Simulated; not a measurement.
# Si_Zr in ZrO₂: formation energy and charge states

Si on a Zr site (Si_Zr) in ZrO₂ (P2₁/c), in a supercell of 96 atoms. The energies are r²SCAN results of an electronic-structure code. Formation energies are given with chemical potentials of the pure elements. For Zr that is the Zr-rich limit. Other conditions shift all charge states alike, by an amount that depends on the compounds of Si too. The solid line is the lowest formation energy, dotted lines continue each charge state, and the slope is the charge.

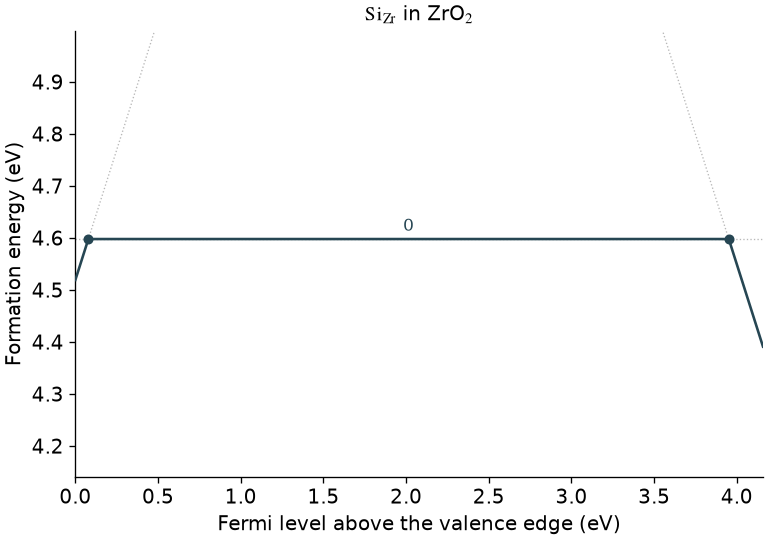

From the valence edge to the conduction edge the lowest charge state goes +1 → 0 → −1. The transition levels are ε(+1/0) = 0.08 eV and ε(0/−1) = 3.95 eV above the valence edge. ε(+1/0) lies so close to a band edge that a cell of 96 atoms can't tell it from a shallow level.

Charge states from +1 to −1 were run. Charged states carry corrections for the periodic images and the potential's zero, of up to 0.27 eV. The gap is 4.16 eV in r²SCAN, as a rule still less than the measured one. The chemical potential of Si is that of the pure element; where a compound with the host's elements holds it more firmly, the true limit is lower, which raises all these energies alike and leaves the levels alone.

Values given without a source come from calculations.

Measured cost of this study's runs, whether or not they are used above, all on 8 threads of Arm Neoverse V2, shared host:

| run | level | formula | atoms | charge | k-mesh | cutoff | runs | wall time |
| --- | --- | --- | --- | --- | --- | --- | --- | --- |
| relaxation of atoms | r2SCAN, spin-polarised | Zr31SiO64 | 96 | -1 | 1×1×1 | 500 eV | 1 | 8.2 min |
| relaxation of atoms | r2SCAN | Zr31SiO64 | 96 | 0 | 1×1×1 | 500 eV | 1 | 3.4 min |
| relaxation of atoms | r2SCAN, spin-polarised | Zr31SiO64 | 96 | +1 | 1×1×1 | 500 eV | 1 | 15 min |
| relaxation of atoms and bands | r2SCAN | ZrO2 | 12 | 0 | 2×2×2 | 500 eV | 1 | 31 s |
| SCF and fields at the nuclei, from a saved state | r2SCAN, spin-polarised | Zr31SiO64 | 96 | -1 | 2×2×2 | 500 eV | 1 | 4.8 min |
| SCF, from a saved state | r2SCAN | Zr31SiO64 | 96 | 0 | 2×2×2 | 500 eV | 3 | 2.2 to 2.3 min each |
| SCF and fields at the nuclei, from a saved state | r2SCAN, spin-polarised | Zr31SiO64 | 96 | +1 | 2×2×2 | 500 eV | 1 | 4.9 min |
| SCF and bands | r2SCAN | ZrO2 | 12 | 0 | 4×4×4 | 500 eV | 1 | 18 s |
| place-levels (post-processing) | r2SCAN | Zr31SiO64 | 96 | 0 | – | – | 1 | 0.31 s |

Each time is that of one step. Some steps read the files of earlier runs, which need not all be listed here.
